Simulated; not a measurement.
# Density of states of TaSe₂

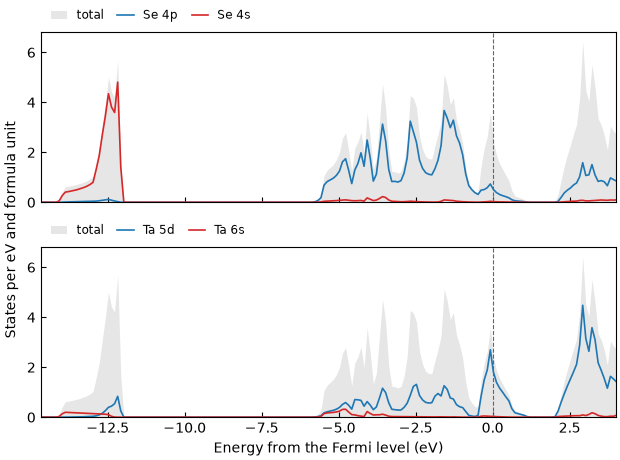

TaSe₂ (space group R3m, No. 160); a = 3.472 Å and c = 20.218 Å. Computed with LDA (a plane-wave cutoff of 420 eV and 14 × 14 × 14 k-points); the density of states was taken on 18 × 18 × 18 k-points. Zero is the Fermi level.

At the Fermi level lie 2.7 states per eV and formula unit, mainly Ta 5d (74 %) with Se 4p (21 %). The Fermi level lies at a peak of the curve, which within 1.5 eV falls to 0.40 below and 0 above. From the Fermi level filled states run without a break down to −5.8 eV; the lowest 1 eV of this range is mostly Se 4p (63 %) with Ta 5d (19 %) and Ta 6s (12 %).

The run has no spin–orbit coupling, which matters for Ta. TaSe₂ normally takes another structure (P6₃/mmc).

Measured cost: 36 s on 8 threads of Arm Neoverse N1, shared host (SCF, fields at the nuclei and DOS, LDA, TaSe2, 3 atoms, k-mesh 14×14×14, cutoff 420 eV, dense mesh 18×18×18).
